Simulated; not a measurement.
# Which axis? Three views of GdRh₂Si₂

GdRh₂Si₂, tetragonal, space group I4/mmm (No. 139), a = 4.098 Å and c = 10.122 Å. This is the relaxed structure, by RPBE.

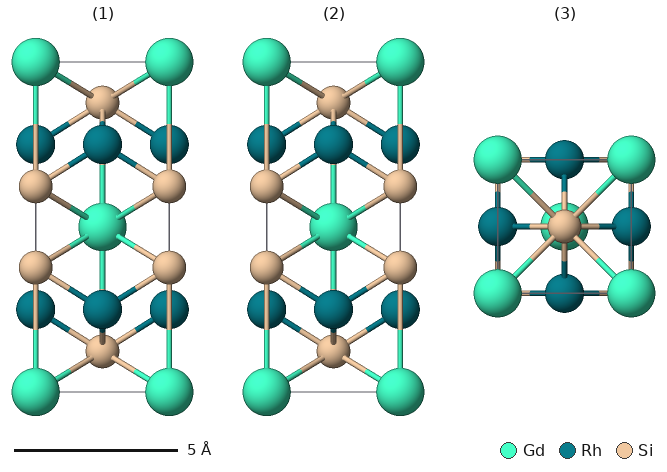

## Questions

1. Which panel looks down c?

## Answers

1. Panel (3). Down c the outline of a tetragonal cell is a square, 4.10 Å on a side. The other two show rectangles of 4.10 by 10.12 Å.

Atoms that lie behind one another merge in such a view: the 27 balls drawn show at 17 places down a, 17 places down b and 9 places down c.

Measured cost: 92 s on 8 threads of Arm Neoverse V2, shared host (cell relaxation, RPBE, spin-polarised, GdSi2Rh2, 10 atoms, k-mesh 8×8×8, cutoff 420 eV).
